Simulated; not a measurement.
# The substitutional impurity La_Hf in HfO2 (P2_1/c) at charge +1

How does the lattice of HfO2 (P2_1/c) respond to La_Hf at charge +1, and which states lie at the filling edge? The model is a cell of 96 host atoms with 1 Hf taken out and 1 La put in.

Method: plane-wave PAW DFT, r2SCAN; relaxation and single points of a defect supercell at fixed charge in a uniform background.

## Step 1: Starting point

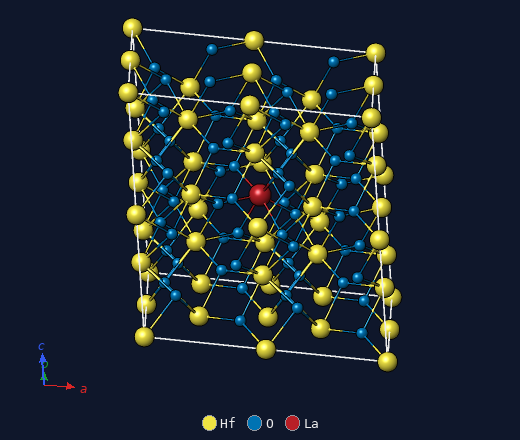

The cell as given, slightly off an axis (hafnium yellow, oxygen blue, lanthanum red). Bonds to atoms that aren't drawn are left out. Some periodic images of atoms are drawn too.

The cell holds 96 atoms: 31 Hf, 64 O and 1 La. Its edges and angles: a = 10.229 Å, b = 10.363 Å, c = 10.593 Å, α = 90.0°, β = 99.5°, γ = 90.0°. It derives from HfO2 (space group P2_1/c). Nearest the centre at fractional (0.638, 0.521, 0.604): La88 at 0.00 Å, O93 at 2.04 Å, O22 at 2.05 Å, O68 at 2.14 Å, O84 at 2.14 Å, O91 at 2.16 Å, O53 at 2.24 Å, O90 at 2.25 Å. The cell carries charge +1.

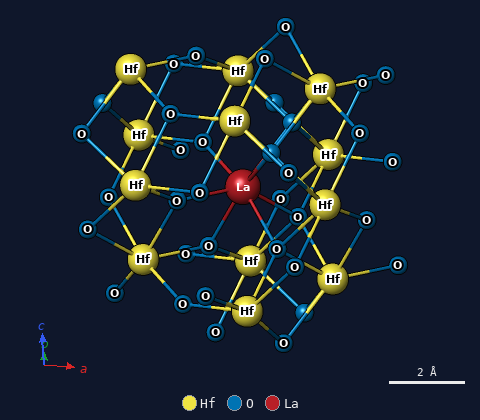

The atoms within 5 Å of the centre.

Screening for the image-charge correction: ε∞ = principal values (4.69, 5.07, 5.10), ε0 = principal values (14.94, 18.84, 20.97), from a response run on this crystal (DFPT, PBEsol) at that run's own cell.

The cell's shortest repeat is 10.2 Å.

Spin is on, and the cell's moment is fixed at 2 μB.

## Step 2: Geometry, r2SCAN

Each atom starts 0.05 Å or so off its site in a random direction. Forces are taken at one point at (¼, ¼, ¼). The cell holds 1 electron fewer than the neutral one, with a uniform background that keeps it neutral on the whole. The moment is locked at 2 μB to get this spin state; other moments, where tried, are runs of their own.

The input, qp1_M2.relax/input.yaml:

```yaml
crystal:
  lattice:
    - [5.1147261, 0.0, 0.00439019]
    - [0.0, 5.18131446, 0.0]
    - [-0.87521973, 0.0, 5.22383692]
  atoms:
    - { symbol: Hf, position: [0.27617736, 0.45817268, 0.70826145] }
    - { symbol: Hf, position: [0.72382264, 0.95817268, 0.79173855] }
    - { symbol: Hf, position: [0.72382264, 0.54182732, 0.29173855] }
    - { symbol: Hf, position: [0.27617736, 0.04182732, 0.20826145] }
    - { symbol: O, position: [0.44799702, 0.74237159, 0.97842199] }
    - { symbol: O, position: [0.55200298, 0.24237159, 0.52157801] }
    - { symbol: O, position: [0.55200298, 0.25762841, 0.02157801] }
    - { symbol: O, position: [0.44799702, 0.75762841, 0.47842199] }
    - { symbol: O, position: [0.06994267, 0.3334755, 0.34426316] }
    - { symbol: O, position: [0.93005733, 0.8334755, 0.15573684] }
    - { symbol: O, position: [0.93005733, 0.6665245, 0.65573684] }
    - { symbol: O, position: [0.06994267, 0.1665245, 0.84426316] }
  supercell: [2, 2, 2]
  defects: [{ substitution: { at: 87, symbol: La } }]
total_charge: 1
basis:
  ecutwfc: 500
  xc_grid: 2
hamiltonian:
  xc: r2scan
  pseudopotentials: { kind: paw, paw: { folder: soft_1 } }
kpoints:
  mp_grid: { grid: [1, 1, 1], shift: [0.25, 0.25, 0.25] }
magnetization:
  spin_polarized: true
  initial_magnetization: 2
  spin_locking: { lock_magnetization: hard }
scf:
  occupations: { method: fixed }
  max_iter: 60
output:
  forces: true
  charged_corrections:
    epsilon: [[5.04, 0.0, 0.14], [0.0, 5.07, 0.0], [0.14, 0.0, 4.75]]
    static_epsilon: [[20.65, 0.0, 1.35], [0.0, 18.84, 0.0], [1.35, 0.0, 15.26]]
relax:
  f_tol: 0.02
  max_steps: 80
  random_displacement: { amplitude: 0.05, seed: 1538 }
checkpoint:
  write: "../qp1_M2.relax.run"
  compress: false
  write_wavefunctions: true
  write_every: 100000
```

On the command line:

```sh
dft run input.yaml --threads 10 --pin off --max-ram 37683MiB --backend cuda --events-out ev --progress --plain --runs-dir out
```

Numbers of over 12 decimals in the logs are rounded to 6 here.

What it wrote:

```text
[... repeated set-up lines and file paths are left out, and long positions are rounded to six places ...]
Warning: This run holds its total moment fixed (magnetization.spin_locking.lock_magnetization: hard) and mixes its density by anderson or broyden (scf.mixing.algorithm, typed or taken by auto). [...]
Engine: dft, x86_64-unknown-linux-gnu
Pseudopotentials: kind: paw
Pseudopotential: Hf, paw, valence charge 26, recommended cutoff 500 eV (meta_gga), soft_1/Hf.paw
Pseudopotential: O, paw, valence charge 6, recommended cutoff 500 eV (meta_gga), soft_1/O.paw
Pseudopotential: La, paw, valence charge 11, recommended cutoff 500 eV (meta_gga), soft_1/La.paw
Functional definition: r2SCAN
  parameter k0 = 0.174
  parameter k1 = 0.065
  parameter a1 = 4.9479
  exchange = r2scan_x(k0 = k0, k1 = k1, a1 = a1)
  correlation = r2scan_c
device memory: the entry about to start is reckoned to put 11.4 GiB on a device that reports 78.6 GiB free
GPU FFT provider: cuFFT
GPU libraries: cuBLAS 13.8.2, cuFFT 12.4.0, cuSOLVER 12.3.4
Crystal: 96 atoms, lattice volume = 1107.655 Å³
Basis set: ecut = 500 eV, 28081 PW (Γ), exchange–correlation on 150×160×160 points (8 copies of the dense FFT grid, shifted against one another)
Bands: 722, of which v1, the nominal top of the filled ones, is band 600 counted from 1 (599 counted from 0)
Symmetry: 1 space group operations
k-points: 1
Non-local potential: Hf, projectors of the file, l = 0: 3, l = 1: 2, l = 2: 2, l = 3: 3
Non-local potential: O, projectors of the file, l = 0: 2, l = 1: 2, l = 2: 1
Non-local potential: La, projectors of the file, l = 0: 3, l = 1: 2, l = 2: 2, l = 3: 3
PAW form: soft (Blöchl's): semilocal exchange-correlation on the pseudo side does not see the compensation charge
PAW frozen core: Hf, regenerated for the run's functional (the file was generated under x = pbe(κ = 0.804, μ = 0.219515), c = pbe(β = 0.066725))
PAW frozen core: O, regenerated for the run's functional (the file was generated under x = pbe(κ = 0.804, μ = 0.219515), c = pbe(β = 0.066725))
PAW frozen core: La, regenerated for the run's functional (the file was generated under x = pbe(κ = 0.804, μ = 0.219515), c = pbe(β = 0.066725))
PAW one-centre angular grid: Hf, 974 points (default); XC on 224 Gauss nodes
PAW one-centre angular grid: O, 302 points (default); XC on 160 Gauss nodes
PAW one-centre angular grid: La, 974 points (default); XC on 160 Gauss nodes
Initial density: superposition of atomic densities (chi_scale 0.1, normalization cell, long waves kept (reshape's long-wave potential 0.11 eV rms))
Starting moments: Σ|m| = 2 μB on 96 of 96 sites
Initial wavefunctions: pseudopotential atomic-orbital guess
GPU buffer pool allocated for 480000 grid points (all kernels)
GPU transforms: local potential: pruned to the plane-wave sphere, on 75×75×80; band sums: pruned to the plane-wave sphere, on 75×80×80
Functional: x = r2scan, c = r2scan; τ floored in thin density (d = 2e-4 eV/Å³)
SCF iter   1: F=—  HF=-530617.419282 eV  |F-HF|=—  |Δ(HF+E_count)|=         —  Δρ=4.91e-2 (↑4.55e-2 ↓4.91e-2)  dr2=8.44e1  dr2_τ=1.37e0  dr2_m=3.54e-1  M=2.000 μB ∫|m|=2.164 μB  β_m=1.20  ethr=3.10e-3  ⟨swp⟩=4.0  Hψ=3895  notcnv=0  defer=230
preconditioner: auto → Resta (q_TF=auto, 2.765 Å⁻¹)  ε∞=4.6  [insulator: Δε(μ)=0.036 eV  Ē_g=19.961 eV  n_scr=410 (ndim 8)  ℏωp=37.6 eV  f_vac=0.006  ε∞_Penn≈4.6]
spin=Collinear: Resta preconditioning applied to the charge; magnetization (m = ρ↑ − ρ↓) channel mixes plain (no charge-response kernel on spin).
SCF iter   2: F=—  HF=-530607.129174 eV  |F-HF|=—  |Δ(HF+E_count)|=    1.03e1  Δρ=3.25e-2 (↑3.22e-2 ↓3.25e-2)  dr2=3.81e1  dr2_τ=4.96e-1  dr2_m=2.49e-1  M=2.000 μB ∫|m|=2.466 μB  β_m=1.20  ethr=3.10e-3  ⟨swp⟩=2.0  Hψ=2435  notcnv=0  defer=236  κ⁻¹=1.0e0(r=1)
SCF iter   3: F=—  HF=-530604.126137 eV  |F-HF|=—  |Δ(HF+E_count)|=    3.00e0  Δρ=1.92e-2 (↑1.77e-2 ↓1.92e-2)  dr2=1.38e1  dr2_τ=2.03e-1  dr2_m=1.99e-1  M=2.000 μB ∫|m|=2.493 μB  β_m=1.20  ethr=3.10e-3  ⟨swp⟩=2.0  Hψ=2171  notcnv=0  defer=237  κ⁻¹=1.8e-1(r=2)
SCF iter   4: F=—  HF=-530602.877715 eV  |F-HF|=—  |Δ(HF+E_count)|=    1.25e0  Δρ=9.34e-3 (↑9.34e-3 ↓8.93e-3)  dr2=3.32e0  dr2_τ=5.76e-2  dr2_m=9.19e-2  M=2.000 μB ∫|m|=2.327 μB  β_m=1.20  ethr=1.15e-3  ⟨swp⟩=2.0  Hψ=2365  notcnv=0  defer=235  κ⁻¹=1.1e-1(r=3)
SCF iter   5: F=—  HF=-530603.049004 eV  |F-HF|=—  |Δ(HF+E_count)|=   1.71e-1  Δρ=1.21e-2 (↑4.79e-3 ↓1.21e-2)  dr2=3.13e0  dr2_τ=5.11e-2  dr2_m=3.11e-1  M=2.000 μB ∫|m|=2.405 μB  β_m=1.20  ethr=2.76e-4  ⟨swp⟩=2.5  Hψ=2617  notcnv=0  defer=240  κ⁻¹=2.4e-2(r=4)
SCF iter   6: F=—  HF=-530603.018755 eV  |F-HF|=—  |Δ(HF+E_count)|=   3.02e-2  Δρ=4.61e-3 (↑4.26e-3 ↓4.61e-3)  dr2=6.56e-1  dr2_τ=9.46e-3  dr2_m=9.89e-3  M=2.000 μB ∫|m|=2.321 μB  β_m=1.20  ethr=2.61e-4  ⟨swp⟩=2.0  Hψ=1691  notcnv=0  defer=240  κ⁻¹=1.0e-2(r=5)
SCF iter   7: F=—  HF=-530603.192873 eV  |F-HF|=—  |Δ(HF+E_count)|=   1.74e-1  Δρ=3.98e-3 (↑2.83e-3 ↓3.98e-3)  dr2=4.41e-1  dr2_τ=7.01e-3  dr2_m=1.97e-2  M=2.000 μB ∫|m|=2.336 μB  β_m=1.20  ethr=5.47e-5  ⟨swp⟩=2.0  Hψ=2359  notcnv=0  defer=240  κ⁻¹=3.7e-3(r=6)
SCF iter   8: F=—  HF=-530603.270711 eV  |F-HF|=—  |Δ(HF+E_count)|=   7.78e-2  Δρ=2.31e-3 (↑1.54e-3 ↓2.31e-3)  dr2=1.23e-1  dr2_τ=2.36e-3  dr2_m=9.17e-3  M=2.000 μB ∫|m|=2.297 μB  β_m=1.20  ethr=3.67e-5  ⟨swp⟩=2.5  Hψ=2101  notcnv=0  defer=240  κ⁻¹=1.6e-3(r=7)
SCF iter   9: F=—  HF=-530603.276157 eV  |F-HF|=—  |Δ(HF+E_count)|=   5.45e-3  Δρ=1.38e-3 (↑8.88e-4 ↓1.38e-3)  dr2=5.16e-2  dr2_τ=7.81e-4  dr2_m=2.51e-3  M=2.000 μB ∫|m|=2.292 μB  β_m=1.20  ethr=1.03e-5  ⟨swp⟩=2.5  Hψ=2169  notcnv=0  defer=240  κ⁻¹=4.9e-4(r=8)
SCF iter  10: F=—  HF=-530603.273948 eV  |F-HF|=—  |Δ(HF+E_count)|=   2.21e-3  Δρ=5.11e-4 (↑4.14e-4 ↓5.11e-4)  dr2=6.78e-3  dr2_τ=2.04e-4  dr2_m=6.81e-4  M=2.000 μB ∫|m|=2.296 μB  β_m=1.20  ethr=4.30e-6  ⟨swp⟩=2.0  Hψ=2169  notcnv=0  defer=240  κ⁻¹=3.2e-4(r=8)
SCF iter  11: F=—  HF=-530603.256810 eV  |F-HF|=—  |Δ(HF+E_count)|=   1.71e-2  Δρ=3.95e-4 (↑2.76e-4 ↓3.95e-4)  dr2=3.62e-3  dr2_τ=7.80e-5  dr2_m=2.34e-4  M=2.000 μB ∫|m|=2.292 μB  β_m=1.20  ethr=5.65e-7  ⟨swp⟩=2.0  Hψ=2399  notcnv=0  defer=239  κ⁻¹=8.4e-5(r=8)
SCF iter  12: F=—  HF=-530603.260157 eV  |F-HF|=—  |Δ(HF+E_count)|=   3.35e-3  Δρ=2.13e-4 (↑1.96e-4 ↓2.13e-4)  dr2=1.00e-3  dr2_τ=3.18e-5  dr2_m=2.97e-5  M=2.000 μB ∫|m|=2.292 μB  β_m=1.20  ethr=3.01e-7  ⟨swp⟩=2.0  Hψ=2416  notcnv=0  defer=240  κ⁻¹=4.2e-5(r=8)
[...]
SCF iter   3: F=—  HF=-530608.431408 eV  |F-HF|=—  |Δ(HF+E_count)|=   6.85e-3  Δρ=4.67e-5 (↑4.58e-5 ↓4.67e-5)  dr2=3.59e-5  dr2_τ=8.54e-7  dr2_m=1.64e-7  M=2.000 μB ∫|m|=2.445 μB  β_m=1.20  ethr=1.12e-8  ⟨swp⟩=2.5  Hψ=2238  notcnv=0  defer=233  κ⁻¹=4.7e-2(r=2)
SCF iter   4: F=—  HF=-530608.431409 eV  |F-HF|=—  |Δ(HF+E_count)|=   8.28e-7  Δρ=2.17e-5 (↑2.17e-5 ↓2.09e-5)  dr2=6.65e-6  dr2_τ=1.83e-7  dr2_m=4.47e-8  M=2.000 μB ∫|m|=2.445 μB  β_m=1.20  ethr=2.99e-9  ⟨swp⟩=2.0  Hψ=2229  notcnv=0  defer=233  κ⁻¹=4.5e-3(r=3)
SCF iter   5: F=—  HF=-530608.431411 eV  |F-HF|=—  |Δ(HF+E_count)|=   2.30e-6  Δρ=1.23e-5 (↑1.15e-5 ↓1.23e-5)  dr2=2.55e-6  dr2_τ=5.41e-8  dr2_m=3.50e-8  M=2.000 μB ∫|m|=2.445 μB  β_m=1.20  ethr=5.55e-10  ⟨swp⟩=2.0  Hψ=2405  notcnv=0  defer=233  κ⁻¹=6.9e-4(r=4)
SCF iter   6: F=—  HF=-530608.431412 eV  |F-HF|=—  |Δ(HF+E_count)|=   6.00e-7  Δρ=7.39e-6 (↑7.37e-6 ↓7.39e-6)  dr2=1.07e-6  dr2_τ=2.20e-8  dr2_m=1.95e-8  M=2.000 μB ∫|m|=2.445 μB  β_m=1.20  ethr=2.12e-10  ⟨swp⟩=1.5  Hψ=1686  notcnv=0  defer=233  κ⁻¹=5.2e-4(r=5)
SCF iter   7: F=—  HF=-530608.431412 eV  |F-HF|=—  |Δ(HF+E_count)|=   3.18e-7  Δρ=3.24e-6 (↑2.26e-6 ↓3.24e-6)  dr2=2.86e-7  dr2_τ=4.59e-9  dr2_m=1.22e-8  M=2.000 μB ∫|m|=2.445 μB  β_m=1.20  ethr=8.90e-11  ⟨swp⟩=2.0  Hψ=2097  notcnv=0  defer=233  κ⁻¹=1.2e-4(r=6)
SCF iter   8: F=—  HF=-530608.431412 eV  |F-HF|=—  |Δ(HF+E_count)|=   2.56e-9  Δρ=1.48e-6 (↑1.16e-6 ↓1.48e-6)  dr2=5.05e-8  dr2_τ=1.30e-9  dr2_m=4.12e-9  M=2.000 μB ∫|m|=2.445 μB  β_m=1.20  ethr=8.33e-12  ⟨swp⟩=3.0  Hψ=3852  notcnv=0  κ⁻¹=5.6e-5(r=7)
SCF iter   9: F=-530608.431412 eV  HF=-530608.431412 eV  |F-HF|=1.48e-8  |Δ(HF+E_count)|=   9.20e-9  Δρ=1.08e-6 (↑1.05e-6 ↓1.08e-6)  dr2=2.17e-8  dr2_τ=3.65e-10  dr2_m=1.17e-10  M=2.000 μB ∫|m|=2.445 μB  ethr=4.21e-12  ⟨swp⟩=3.0  Hψ=3718  notcnv=0
SCF 12 converged in 9 iterations: F = -530608.431412 eV  dr2 = 2.17e-8
relax step  12: F+E_penalty+E_count = -530608.43141216 eV  Δ(F+E_penalty+E_count) = -3.488e-4 eV  max|allowed force component| = 1.248e-2 eV/Å  Δτ_max = 0.0026 Å  (9 SCF iters, accepted)
NSCF: frozen V_eff on 1 k-points
the band table was solved once a step of the walk had ended and its energy, with any forces and stress, was formed, with the checks that follow a solve (6033 applications of the Hamiltonian). They found nothing against the state; [...]
iter 1 solved again at ethr=1.82e-12 eV; its pass at ethr=3.10e-3 eV (dr2=2.19e-8 eV) is discarded
SCF iter   1: F=—  HF=-530608.431412 eV  |F-HF|=—  |Δ(HF+E_count)|=         —  Δρ=1.08e-6 (↑1.05e-6 ↓1.08e-6)  dr2=2.17e-8  dr2_τ=3.65e-10  dr2_m=1.18e-10  M=2.000 μB ∫|m|=2.445 μB  β_m=1.20  ethr=1.82e-12  ⟨swp⟩=2.0  Hψ=5210  notcnv=0
SCF iter   2: F=-530608.431412 eV  HF=-530608.431412 eV  |F-HF|=9.20e-9  |Δ(HF+E_count)|=   9.31e-9  Δρ=8.35e-7 (↑8.35e-7 ↓8.33e-7)  dr2=1.30e-8  dr2_τ=2.14e-10  dr2_m=3.01e-11  M=2.000 μB ∫|m|=2.445 μB  ethr=1.81e-12  ⟨swp⟩=3.0  Hψ=2703  notcnv=0
SCF 13 converged in 2 iterations: F = -530608.431412 eV  dr2 = 1.30e-8
NSCF: frozen V_eff on 1 k-points
the band table was solved once a step of the walk had ended and its energy, with any forces and stress, was formed, with the checks that follow a solve (4508 applications of the Hamiltonian). They found nothing against the state; [...]
SCF converged after 2 iterations
Stability not checked: this state was not tested for a lower state beside it, because the mixer in use, unlike msr1, does not test its closes by its own steps (another_mixer; see scf.mixing.algorithm and scf.lower_state_search)
Magnetization: 2.0000 μB (601.0000 up, 599.0000 down)
Absolute magnetization: 2.4536 μB (∫|ρ↑−ρ↓|, with the PAW one-centre terms)
Spin contamination: 0.0110 ħ² per cell (⟨S²⟩ above its minimum at these occupations)
Per-site moments (μB) at R_I (Å): [(-0.000420934, 0.839014), (-0.0045765, 0.826972), (-0.00010109, 0.840815), [... 93 left out ...]
Free energy (F): -530608.431412 eV
Harris-Foulkes:  -530608.431412 eV  (|F-HF|=9.20e-9)
Internal energy: -530608.431412 eV  (E = F + TS)
E sigma→0 (E₀):  -530608.431412 eV
Fermi energy:    12.466905 (↑ 12.460678, ↓ 12.466905) eV
--- Per-component energies (eV) ---
  E_band       = -2112.062087
  E_kinetic    = 23644.049406
  E_local      = -233308.953249  (includes V_loc(G=0)·N_el)
  E_nonlocal   = 5299.696971
  E_hartree    = 110946.529207
  E_xc         = -12510.458598
  E_vxc        = -15417.495203  (∫ρ·V_xc dr)
  E_paw        = -255419.546201  (= ΣΔE_a)
  E_vpaw       = -5076.512758  (= ΣTr[D̂ρ^β])
  E_aug_tail   = 0.020166  (compensation charges beyond the density's cutoff)
  E_vtau       = 854.073737  (kinetic-family band-sum trace: ∫τ·v_τ [+ j·A + Jᵃ·Aᵃ] dr)
  E_ewald      = -169267.761282
  E_core_change = 7.992169  (= ΣΔE_core)
  E_smearing   = -0.000000  (= −TS)
  E_closure    = 0.000000  (closes the sum)
  E_deformation_potential = 22.298763  (in the stress; not in F)
  Σ components = -530608.431412   (vs F -530608.431412, Δ=0.00e0)
--- Forces (eV/Å), atoms counted from 1 ---
  atom   1  Hf    -0.00526063    -0.00183672     0.00174597
  atom   2  Hf    -0.00854358    -0.00338197     0.00097176
  [... 19 atoms left out ...]
  atom  22  O      0.00700196    -0.00272688     0.00445678
  [... 30 atoms left out ...]
  atom  53  O     -0.00311908     0.00243265    -0.00040459
  [... 14 atoms left out ...]
  atom  68  O     -0.00352162     0.00127292     0.00241275
  [... 15 atoms left out ...]
  atom  84  O      0.00243951     0.00210758    -0.00345054
  atom  85  Hf     0.00632802     0.00213801    -0.00293586
  [... 2 atoms left out ...]
  atom  88  La     0.00138719    -0.00179562     0.00255029
  [... 1 atom left out ...]
  atom  90  O     -0.00443047    -0.00206399     0.00017692
  atom  91  O     -0.00226414    -0.00507315    -0.00685018
  [... 1 atom left out ...]
  atom  93  O     -0.00072096     0.00162032    -0.00220869
  [... 3 atoms left out ...]
  max |Σ_I F_I| component: 2.29e-3 eV/Å
--- Charged-cell corrections in eV (Makov–Payne, q = +1.000 e, ε = [[20.650, 0.000, 1.350], [0.000, 18.840, 0.000], [1.350, 0.000, 15.260]]) ---
  F (periodic)     = -530608.431412  (uncorrected; the corrections below are reported, never added to it)
  E_corr1          = +0.108513  (monopole, q²α_M/2ε̄L, of the cell on which ε is isotropic)
  F Makov-Payne    = -530608.322899  (F + E_corr1; no measured alignment; for a localised charge, not one spread in a band: unchecked)
  no potential alignment in this run, which stands beside a crystal: run the host's input off dft write-host-input, and read the two finished runs by dft place-levels (neither reads a slab, a wire or a sheet, whose cell leaves a vacuum)
--- Band table (eV) ---
  k-point 0 ↑: bands = ["-49.4485", "-49.4079", "-49.3883", "-49.3587", [... 714 left out ...] "21.6036", "21.6379", "21.6958", "21.7472"]
  k-point 0 ↓: bands = ["-49.4552", "-49.4089", "-49.3905", "-49.3609", [... 714 left out ...] "21.6157", "21.6471", "21.7126", "21.7566"]
--- Relaxed structure (12 steps of the walk, 11 accepted, 0 SCFs on fresh bases) ---
  F+E_penalty+E_count = -530608.43141216 eV   max|allowed force component| = 1.248e-2 eV/Å
  atoms:
    - { symbol: Hf, position: [0.136130, 0.224629, 0.350924] }
    - { symbol: Hf, position: [0.354149, 0.483127, 0.380309] }
    [... 19 atoms left out ...]
    - { symbol: O, position: [0.413431, 0.418579, 0.569264] }
    [... 30 atoms left out ...]
    - { symbol: O, position: [0.736267, 0.358708, 0.486927] }
    [... 14 atoms left out ...]
    - { symbol: O, position: [0.741608, 0.364769, 0.754786] }
    [... 15 atoms left out ...]
    - { symbol: O, position: [0.525646, 0.580722, 0.403450] }
    - { symbol: Hf, position: [0.636588, 0.732471, 0.855906] }
    [... 2 atoms left out ...]
    - { symbol: La, position: [0.624418, 0.507421, 0.610716] }
    [... 1 atom left out ...]
    - { symbol: O, position: [0.782123, 0.625644, 0.769690] }
    - { symbol: O, position: [0.779471, 0.631158, 0.504433] }
    [... 1 atom left out ...]
    - { symbol: O, position: [0.535115, 0.690007, 0.672325] }
    [... 3 atoms left out ...]
```

The job ended after 36 s (1 × NVIDIA H100 80GB HBM3 with 10 threads of AMD EPYC 7R13 (Zen 3), shared host; peak memory 4.4 GiB; 80 s of CPU time).

(Part 1 of 2 ends here.)

[Logs are printed without paths, hosts, clocks, repeated set-up lines and the standing remarks that a program may print on its own settings, such as how far it seeks lower states.]

[Hosts, paths, dates, database ids (printed as entryN), source tags and the programs' standing remarks are cut or masked in the printed files.]

[A defect's name tells the site on which it was built; relaxed atoms can leave that site.]

[For some hosts the program warned that the k-mesh of the response run may be too coarse for force constants and the static dielectric constant; such warnings are not shown here.]
